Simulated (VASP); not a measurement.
# ReB2: pressure against volume, fitted and tested on a withheld row

System: ReB2, 2 Re and 4 B in the cell, space group P6_3/mmc. From the study “A VASP study of ReB2 (r2SCAN + rVV10): structure first, properties next”.

Method: r2SCAN with rVV10; plane waves and PAW (Re, B) (VASP 6.6.1). Settings shared by all rows: PAW datasets (Re, B), PAW release PBE 64, 8×8×3 k-mesh, ENCUT 420 eV, ISMEAR 0, SIGMA 0.05 eV. Spin-orbit coupling is left out, and with elements this heavy it would split and shift bands near the Fermi level. The k-sampling is coarse for a metal, so the Fermi level, pressures and the shape of the cell carry errors. No search among competing phases was made, and a listed structure need not be the one stable at ambient conditions. All values are for a static lattice at zero temperature.

Each row is one run; the cell is scaled evenly and the fractional positions agree within 0.0002.

Results; the value marked ? is withheld:

```tsv
volume (Å³/atom)	pressure (GPa)
8.5456	25.73
8.7274	16.26
8.9093	7.71
9.0911	-0.01
9.2729	-6.97
9.4547	-13.26
9.6365	?
```

Q: Choose a law, fit it, and give the withheld pressure (volume = 9.6365 Å³/atom).

**Law.** The bulk modulus is B = −dP/d ln V, and it changes with volume, so the pressure is fitted as a parabola in u = ln(V/9.0911). In symbols, P = c0 + c1 u + c2 u², with pressure in GPa.

**Fit.** Least squares on 6 rows gives c0 = -0.023045, c1 = -367.635 and c2 = 779.861.

```tsv
volume (Å³/atom)	u	computed	fit	computed − fit
8.5456	-0.061879	25.73	25.712	0.018
8.7274	-0.040828	16.26	16.287	-0.027
8.9093	-0.0202	7.71	7.721	-0.011
9.0911	0	-0.01	-0.023	0.013
9.2729	0.0198	-6.97	-6.997	0.027
9.4547	0.039216	-13.26	-13.241	-0.019
```

At V = 9.0911, where u = 0, the slope gives B = −dP/d ln V = 368 GPa. The fit crosses zero pressure at u = -6.3e-5, V = 9.091 Å³/atom.

Shape and fractional positions are held, so this modulus can lie above that of a cell free to relax.

**Prediction.** At volume = 9.6365 Å³/atom, u = 0.058262, so the law predicts -18.795 GPa. The computed value is -18.94 GPa, 0.145 below the prediction (0.8 % of it). The row lies beyond the fitted rows, so this is an extrapolation. The miss is 7.2 times the rms residual of the fit, 0.020.

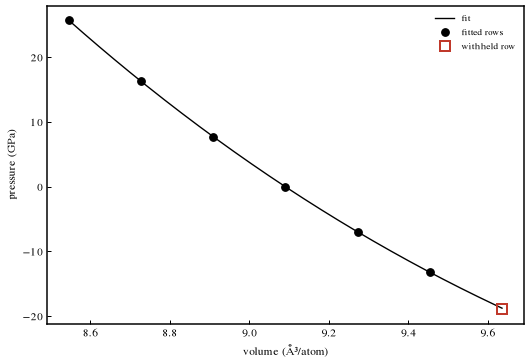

The rows, the fitted law and the withheld row.

Measured cost of this study's runs, whether or not they are used above (VASP, SCF, r2SCAN+rVV10, ReB2, 6 atoms, k-mesh 8×8×3, cutoff 420 eV): 7 runs, 30 to 45 s each, on 4 MPI ranks of Intel Xeon Platinum 8488C (Sapphire Rapids), shared host.

[Lines on the potential files, build, host, timing and source positions are cut from VASP's logs without a mark.]

[Logs are printed without paths, hosts, clocks, repeated set-up lines and the standing remarks that a program may print on its own settings, such as how far it seeks lower states.]

[Hosts, paths, dates, database ids (printed as entryN), source tags and the programs' standing remarks are cut or masked in the printed files.]

[A measured line is paired with the nearest computed mode of its activity, which favours agreement.]

[In band tables of VASP the shares of atoms and orbitals are scaled to a sum of 1 inside the atoms' spheres.]
